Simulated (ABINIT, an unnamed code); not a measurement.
# Converging GW for NaHO (P4/nmm) in ABINIT

Wanted: a converged G0W0 gap of NaHO (P4/nmm), or an estimate of the limit.

Main program and level: ABINIT 10.8.3; LDA and many-body steps on it, plane waves.

## Step 1: Starting point

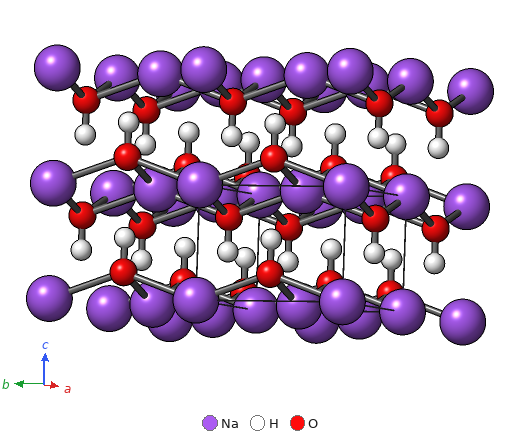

The cell as given, from a free direction (sodium purple, hydrogen white, oxygen red). 2×2×2 cells are drawn. Some periodic images of atoms are drawn too.

The cell and positions are those that the Materials Project relaxed with its own functionals (PBE, PBE+U or r2SCAN), kept fixed.

## Step 2: Empty states on the mesh, 2×2×4 mesh, 127 bands

This step: ABINIT 10.8.3; DFT, LDA, plane waves, norm-conserving pseudopotentials.

The sums over transitions need many empty states on a uniform mesh; this step solves for them.

The input, run.abi:

```
acell 3*1.0 Angstrom
rprim 
  4.410346716200 0.000000000000 0.000000000000
  0.000000000000 4.410346716200 0.000000000000
  0.000000000000 0.000000000000 3.215392708200
ntypat 3
znucl 11 1 8
natom 6
typat 1 1 2 2 3 3
xred 
  0.000000000000 0.000000000000 0.000000000000
  0.500000000000 0.500000000000 0.000000000000
  0.000000000000 0.500000000000 0.535675870000
  0.500000000000 0.000000000000 0.464324130000
  0.000000000000 0.500000000000 0.235235840000
  0.500000000000 0.000000000000 0.764764160000
pp_dirpath "pseudos"
pseudos "Na.upf, H.upf, O.upf"
ecut 38
ngkpt 2 2 4
nshiftk 1
shiftk 0 0 0
kptopt 1
chksymbreak 0
iscf -2
irdden 1
istwfk *1
nband 127
nbdbuf 10
tolwfr 1e-09
nstep 60
prtvol 0
indata_prefix "in"
outdata_prefix "out"
tmpdata_prefix "tmp"
```

The run is started by

```bash
$ OMP_NUM_THREADS=1 mpirun -n 4 abinit run.abi > log
```

Numbers of over 12 decimals in the logs are rounded to 6 here.

What it wrote:

```text
.Version 10.8.3 of ABINIT. v10.8.2 released Aug 2026.

 Symmetries : space group P4/n m m (#129); Bravais tP (primitive tetrag.)
[... echo of the input left out ...]
== DATASET  1 ==================================================================
-   mpi_nproc: 4, omp_nthreads: 1 (-1 if OMP is not activated)

--- !DatasetInfo
iteration_state: {dtset: 1, }
dimensions: {natom: 6, nkpt: 9, mband: 127, nsppol: 1, nspinor: 1, nspden: 1, mpw: 4789, }
cutoff_energies: {ecut:  38.0, pawecutdg:  -1.0, }
[...]
2.56659    2.57828    2.58686    2.62663    2.63866    2.65135    2.65135    2.65318
   2.65318    2.65368    2.66061    2.68142    2.68542    2.70380    2.70380    2.85482
   2.85862    2.85862    2.86329    2.90887    2.93392    2.94176    2.97059
 prteigrs : prtvol=0 or 1, do not print more k-points.

== END DATASET(S) ==============================================================
================================================================================

 -outvars: echo values of variables after computation  --------
            nband         127
             nkpt           9
          spgroup         129
 [... the other variables as echoed above ...]

 Calculation completed.
```

Wall time 41 s (4 MPI ranks of Arm Neoverse V2, shared host); peak memory 0.4 GiB; 2.7 min of CPU time.

This step gave:

| Quantity | Value |
| --- | --- |
| gap | 3.194 eV |
| k of the valence top | 0.5, 0.5, 0 |
| k of the conduction bottom | 0, 0, 0 |
| least direct gap | 3.241 eV |
| k points computed | 9 |
| lowest point of the top converged band, above the valence top | 73.4424 eV |

On this mesh the gap is 3.194 eV.

The density comes from a self-consistent run that is not shown.

## Step 3: Screening, 2×2×4 mesh, 28 bands, screening to 62.6 eV

The RPA dielectric matrix is built and inverted for each q.

This step: RPA screening on LDA, plane waves, norm-conserving pseudopotentials.

run.abi, as its differences from that of step 2:

```diff
@@ -24,10 +24,11 @@
 chksymbreak 0
-iscf -2
-irdden 1
 istwfk *1
-nband 127
-nbdbuf 10
-tolwfr 1e-09
-nstep 60
-prtvol 0
+occopt 1
+irdwfk 1
+optdriver 3
+nband 28
+ecuteps 2.3
+inclvkb 2
+awtr 1
+symchi 1
 indata_prefix "in"
```

What it wrote:

```text
.Version 10.8.3 of ABINIT. v10.8.2 released Aug 2026.

 Symmetries : space group P4/n m m (#129); Bravais tP (primitive tetrag.)
[... echo of the input left out ...]
== DATASET  1 ==================================================================
-   mpi_nproc: 4, omp_nthreads: 1 (-1 if OMP is not activated)

--- !DatasetInfo
iteration_state: {dtset: 1, }
dimensions: {natom: 6, nkpt: 9, mband: 28, nsppol: 1, nspinor: 1, nspden: 1, mpw: 4789, }
cutoff_energies: {ecut:  38.0, pawecutdg:  -1.0, }
electrons: {nelect:   3.20000000E+01, charge:   0.00000000E+00, occopt:   1.00000000E+00, tsmear:   1.00000000E-02, }

 SCREENING: Calculation of the susceptibility and dielectric matrices

 Based on a program developped by R.W. Godby, V. Olevano, G. Onida, and L. Reining.
 Incorporated in ABINIT by V. Olevano, G.-M. Rignanese, and M. Torrent.
.Using double precision arithmetic ; gwpc =  8

[... cell and pseudopotentials left out ...]
--------------------------------------------------------------------------------

 ==== K-mesh for the wavefunctions ====
 Number of points in the irreducible wedge :     9
[... list of points left out ...]
 Together with 16 symmetry operations and time-reversal symmetry
 yields    16 points in the full Brillouin Zone.

 ==== Q-mesh for the screening function ====
 Number of points in the irreducible wedge :     9
[... list of points left out ...]
 Together with 16 symmetry operations and time-reversal symmetry
 yields    16 points in the full Brillouin Zone.

 setmesh: FFT mesh size selected  =    30x   30x   24
          total number of points  =        21600

 vcoul_init : cutoff-mode = AUXILIARY_FUNCTION
 q-points for optical limit:   1
     1)      0.000010    0.000020    0.000030

- screening: taking advantage of time-reversal symmetry
- Maximum band index for partially occupied states nbvw = 16
- Remaining bands to be divided among processors   nbcw = 12
- Number of bands treated by each node ~3

 Number of electrons calculated from density =   32.0000; Expected =   32.0000
 average of density, n =  0.075818
 r_s =    1.4657
 omega_plasma =   26.5609 [eV]

 calculating chi0 at frequencies [eV] :
  1    0.000000E+00    0.000000E+00
  2    0.000000E+00    2.656089E+01

--------------------------------------------------------------------------------
  q-point number  1        q = ( 0.000000, 0.000000, 0.000000) [r.l.u.]
--------------------------------------------------------------------------------
[... chi0 elements left out ...]
 For q-point:  0.000010 0.000020 0.000030
  dielectric constant =   2.2838
  dielectric constant without local fields =   2.4308

  Average fulfillment of the sum rule on Im[epsilon] for q-point    1 :     10.93  [%]
[... wings left out ...]
  q-point number  2        q = ( 0.500000, 0.000000, 0.000000) [r.l.u.]
--------------------------------------------------------------------------------
[... chi0 elements left out ...]
  Average fulfillment of the sum rule on Im[epsilon] for q-point    2 :     17.29  [%]

 [... 7 further q-points ...]
```

Wall time 4 s (4 MPI ranks); peak memory 0.72 GiB.

Numbers from this step:

```
ε∞ with local fields, on this mesh, along the program's q direction : 2.284
the same without local fields                                       : 2.431
plasma frequency                                                    : 26.56 eV
plane waves in the screening matrix                                 : 69
```

Local fields lower ε∞ by 6 %. On a Γ-centred mesh this coarse the value itself is usually too large, while a short band sum pulls it down.

## Step 4: 28 bands, 62.6 eV

The self-energy is evaluated for the states that the input lists, and the levels follow from it, in one-shot runs by the linearised quasiparticle equation.

This step: G0W0 on LDA, plane waves, norm-conserving pseudopotentials.

run.abi, as its differences from that of step 3:

```diff
@@ -27,8 +27,17 @@
 irdwfk 1
-optdriver 3
+optdriver 4
 nband 28
+gwcalctyp 0
+ecutsigx 38
+symsigma 1
+nkptgw 2
+kptgw 
+  0.5000000000 0.5000000000 0.0000000000
+  0.0000000000 0.0000000000 0.0000000000
+bdgw 
+  15 18
+  15 18
 ecuteps 2.3
-inclvkb 2
-awtr 1
-symchi 1
+irdscr 1
+ppmodel 1
 indata_prefix "in"
```

What it wrote:

```text
.Version 10.8.3 of ABINIT. v10.8.2 released Aug 2026.

 Symmetries : space group P4/n m m (#129); Bravais tP (primitive tetrag.)
[... echo of the input left out ...]
== DATASET  1 ==================================================================
-   mpi_nproc: 4, omp_nthreads: 1 (-1 if OMP is not activated)

--- !DatasetInfo
iteration_state: {dtset: 1, }
dimensions: {natom: 6, nkpt: 9, mband: 28, nsppol: 1, nspinor: 1, nspden: 1, mpw: 4789, }
cutoff_energies: {ecut:  38.0, pawecutdg:  -1.0, }
electrons: {nelect:   3.20000000E+01, charge:   0.00000000E+00, occopt:   1.00000000E+00, tsmear:   1.00000000E-02, }

 SIGMA: Calculation of the GW corrections

 Based on a program developped by R.W. Godby, V. Olevano, G. Onida, and L. Reining.
 Incorporated in ABINIT by V. Olevano, G.-M. Rignanese, and M. Torrent.
.Using double precision arithmetic ; gwpc =  8

[... cell and pseudopotentials left out ...]
--------------------------------------------------------------------------------

 ==== K-mesh for the wavefunctions ====
 Number of points in the irreducible wedge :     9
[... list of points left out ...]
 Together with 16 symmetry operations and time-reversal symmetry
 yields    16 points in the full Brillouin Zone.

 ==== Q-mesh for screening function ====
 Number of points in the irreducible wedge :     9
[... list of points left out ...]
 Together with 16 symmetry operations and time-reversal symmetry
 yields    16 points in the full Brillouin Zone.

 vcoul_init : cutoff-mode = AUXILIARY_FUNCTION
 q-points for optical limit:   1
     1)      0.000010    0.000020    0.000030
 setmesh: FFT mesh size selected  =    48x   48x   36
          total number of points  =        82944

 Number of electrons calculated from density =   32.0000; Expected =   32.0000
 average of density, n =  0.075818
 r_s =    1.4657
 omega_plasma =   26.5609 [eV]

 === KS Band Gaps ===
  >>>> For spin  1
   Minimum direct gap =   3.2410 [eV], located at k-point      :   0.0000  0.0000  0.0000
   Fundamental gap    =   3.1944 [eV], Top of valence bands at :   0.5000  0.5000  0.0000
                                       Bottom of conduction at :   0.0000  0.0000  0.0000
 SIGMA fundamental parameters:
 PLASMON POLE MODEL  1
 number of plane-waves for SigmaX                 4789
 number of plane-waves for SigmaC and W             69
 number of plane-waves for wavefunctions          4789
 number of bands                                    28
 number of independent spin polarizations            1
 number of spinorial components                      1
 number of k-points in IBZ                           9
 number of q-points in IBZ                           9
 number of symmetry operations                      16
 number of k-points in BZ                           16
 number of q-points in BZ                           16
 number of frequencies for dSigma/dE                 9
 frequency step for dSigma/dE [eV]                0.25
 number of omega for Sigma on real axis              0
 max omega for Sigma on real axis  [eV]           0.00
 zcut for avoiding poles [eV]                     0.10

 EPSILON^-1 parameters (SCR file):
 dimension of the eps^-1 matrix on file             69
 dimension of the eps^-1 matrix used                69
 number of plane-waves for wavefunctions          4789
 number of bands                                    28
 number of q-points in IBZ                           9
 number of frequencies                               2
 number of real frequencies                          1
 number of imag frequencies                          1

 matrix elements of self-energy operator (all in [eV])

 Perturbative Calculation

--- !SelfEnergy_ee
iteration_state: {dtset: 1, }
kpoint     : [   0.500,    0.500,    0.000, ]
spin       : 1
KS_gap     :    6.001
QP_gap     :    9.698
Delta_QP_KS:    3.697
data: !SigmaeeData |
     Band     E0 <VxcDFT>   SigX SigC(E0)      Z dSigC/dE  Sig(E)    E-E0       E
       15  -0.607 -18.975 -24.863   4.358   0.790  -0.266 -20.183  -1.208  -1.816
       16  -0.607 -18.975 -24.863   4.358   0.790  -0.266 -20.183  -1.208  -1.816
       17   5.394 -10.520  -5.329  -2.315   0.866  -0.155  -8.031   2.489   7.882
       18   5.394 -10.520  -5.329  -2.315   0.866  -0.155  -8.031   2.489   7.882

--- !SelfEnergy_ee
iteration_state: {dtset: 1, }
kpoint     : [   0.000,    0.000,    0.000, ]
spin       : 1
KS_gap     :    3.241
QP_gap     :    6.636
Delta_QP_KS:    3.395
data: !SigmaeeData |
     Band     E0 <VxcDFT>   SigX SigC(E0)      Z dSigC/dE  Sig(E)    E-E0       E
       15  -0.654 -18.927 -24.845   4.342   0.790  -0.266 -20.171  -1.245  -1.898
       16  -0.654 -18.927 -24.845   4.342   0.790  -0.266 -20.171  -1.245  -1.898
       17   2.587 -10.080  -5.449  -2.163   0.871  -0.148  -7.930   2.150   4.737
       18   6.670 -10.454  -4.999  -2.328   0.863  -0.158  -7.755   2.700   9.369

== END DATASET(S) ==============================================================
================================================================================

 -outvars: echo values of variables after computation  --------
           etotal      0.0000000000E+00
            nband          28
             nkpt           9
          spgroup         129
 [... the other variables as echoed above ...]

 Calculation completed.
```

Elapsed: 2.5 s, on 4 MPI ranks; peak memory 0.16 GiB; 9.6 s of CPU time.

Numbers from this step:

| Quantity | Value |
| --- | --- |
| G0W0 gap on the points computed | 6.553 eV |
| starting gap on the mesh | 3.194 eV |
| k of the valence top | 0.5, 0.5, 0 |
| k of the conduction bottom | 0, 0, 0 |
| Z at the valence top | 0.79 |
| Z at the conduction bottom | 0.871 |
| least direct G0W0 gap on the computed points | 6.635 eV |

The gap on the mesh goes from 3.19 eV to 6.55 eV, a correction of +3.36 eV.

## Step 5: Screening, 2×2×4 mesh, 57 bands, screening to 114.3 eV

This step: RPA screening on LDA, plane waves, norm-conserving pseudopotentials.

run.abi, as its differences from that of step 4:

```diff
@@ -27,17 +27,8 @@
 irdwfk 1
-optdriver 4
-nband 28
-gwcalctyp 0
-ecutsigx 38
-symsigma 1
-nkptgw 2
-kptgw 
-  0.5000000000 0.5000000000 0.0000000000
-  0.0000000000 0.0000000000 0.0000000000
-bdgw 
-  15 18
-  15 18
-ecuteps 2.3
-irdscr 1
-ppmodel 1
+optdriver 3
+nband 57
+ecuteps 4.2
+inclvkb 2
+awtr 1
+symchi 1
 indata_prefix "in"
```

What it wrote:

```text
.Version 10.8.3 of ABINIT. v10.8.2 released Aug 2026.

 Symmetries : space group P4/n m m (#129); Bravais tP (primitive tetrag.)
[... echo of the input left out ...]
== DATASET  1 ==================================================================
-   mpi_nproc: 4, omp_nthreads: 1 (-1 if OMP is not activated)

--- !DatasetInfo
iteration_state: {dtset: 1, }
dimensions: {natom: 6, nkpt: 9, mband: 57, nsppol: 1, nspinor: 1, nspden: 1, mpw: 4789, }
cutoff_energies: {ecut:  38.0, pawecutdg:  -1.0, }
electrons: {nelect:   3.20000000E+01, charge:   0.00000000E+00, occopt:   1.00000000E+00, tsmear:   1.00000000E-02, }

 SCREENING: Calculation of the susceptibility and dielectric matrices

 Based on a program developped by R.W. Godby, V. Olevano, G. Onida, and L. Reining.
 Incorporated in ABINIT by V. Olevano, G.-M. Rignanese, and M. Torrent.
.Using double precision arithmetic ; gwpc =  8

[... cell and pseudopotentials left out ...]
--------------------------------------------------------------------------------

 ==== K-mesh for the wavefunctions ====
 Number of points in the irreducible wedge :     9
[... list of points left out ...]
 Together with 16 symmetry operations and time-reversal symmetry
 yields    16 points in the full Brillouin Zone.

 ==== Q-mesh for the screening function ====
 Number of points in the irreducible wedge :     9
[... list of points left out ...]
 Together with 16 symmetry operations and time-reversal symmetry
 yields    16 points in the full Brillouin Zone.

 setmesh: FFT mesh size selected  =    32x   32x   24
          total number of points  =        24576

 vcoul_init : cutoff-mode = AUXILIARY_FUNCTION
 q-points for optical limit:   1
     1)      0.000010    0.000020    0.000030

- screening: taking advantage of time-reversal symmetry
- Maximum band index for partially occupied states nbvw = 16
- Remaining bands to be divided among processors   nbcw = 41
- Number of bands treated by each node ~10

 Number of electrons calculated from density =   32.0000; Expected =   32.0000
 average of density, n =  0.075818
 r_s =    1.4657
 omega_plasma =   26.5609 [eV]

 calculating chi0 at frequencies [eV] :
  1    0.000000E+00    0.000000E+00
  2    0.000000E+00    2.656089E+01

--------------------------------------------------------------------------------
  q-point number  1        q = ( 0.000000, 0.000000, 0.000000) [r.l.u.]
--------------------------------------------------------------------------------
[... chi0 elements left out ...]
 For q-point:  0.000010 0.000020 0.000030
  dielectric constant =   2.3442
  dielectric constant without local fields =   2.5606

  Average fulfillment of the sum rule on Im[epsilon] for q-point    1 :     30.87  [%]
[... wings left out ...]
  q-point number  2        q = ( 0.500000, 0.000000, 0.000000) [r.l.u.]
--------------------------------------------------------------------------------
[... chi0 elements left out ...]
  Average fulfillment of the sum rule on Im[epsilon] for q-point    2 :     38.83  [%]

 [... 7 further q-points ...]
```

The job ended after 12 s (4 MPI ranks; peak memory 0.9 GiB).

Numbers from this step:

- ε∞ with local fields, on this mesh, along the program's q direction: 2.344
- the same without local fields: 2.561
- plasma frequency: 26.56 eV
- plane waves in the screening matrix: 161

[end of part 1 of 2]

[Paths, hosts, dates, memory and timing lines, banners, echoed tables and standing remarks are left out of the program output.]

[Logs are printed without paths, hosts, clocks, repeated set-up lines and the standing remarks that a program may print on its own settings, such as how far it seeks lower states.]

[Runs of the session that timed out or met a known fault of the program may be left out.]

[Hosts, paths, dates, database ids (printed as entryN), source tags and the programs' standing remarks are cut or masked in the printed files.]

[G0W0 gaps are taken among the corrected bands and points alone; a level outside them can change the order at an edge.]

[Where the unnamed code stands beside ABINIT at settings called matched, ABINIT's density can come from a denser mesh and the files from another edition; pairs whose starting gaps differed by over 0.03 eV were left out, so agreement reads better than it is.]
